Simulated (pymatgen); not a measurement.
# Diffraction lines of Se

Se is trigonal, space group P3₂21 (No. 154). This is a computed pattern, not a measured one: kinematic neutron intensities for neutrons of 1.909 Å from 10° to 80°, with a B factor of 1.1 Å², nuclear scattering alone. Lines under 0.5 % of the strongest are left out.

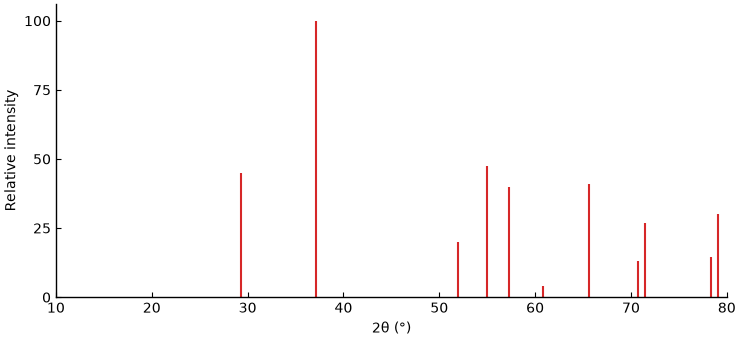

**Which spacing of lattice planes gives the strongest line?** d = λ / (2 sin θ) = 1.9090 / (2 × sin 18.550°) = 3.000 Å; the planes are (011).

**Where would the line at 29.32° stand with neutrons of 1.54 Å?** The spacing stays at 3.772 Å, so sin θ = 1.54 / (2 × 3.772) = 0.2041 and 2θ = 23.6°.

**(100) stands at 29.32° and (003) at 70.70°. What are a and c of this trigonal cell?** (100) gives a = d√(4(h² + hk + k²)/3) = 3.772 × 1.155 = 4.36 Å; (003) gives c = 3d = 3 × 1.650 = 4.95 Å.

The run (pymatgen, neutron powder pattern, Se) took 1.2 s on 1 thread of Arm Neoverse V2, shared host.
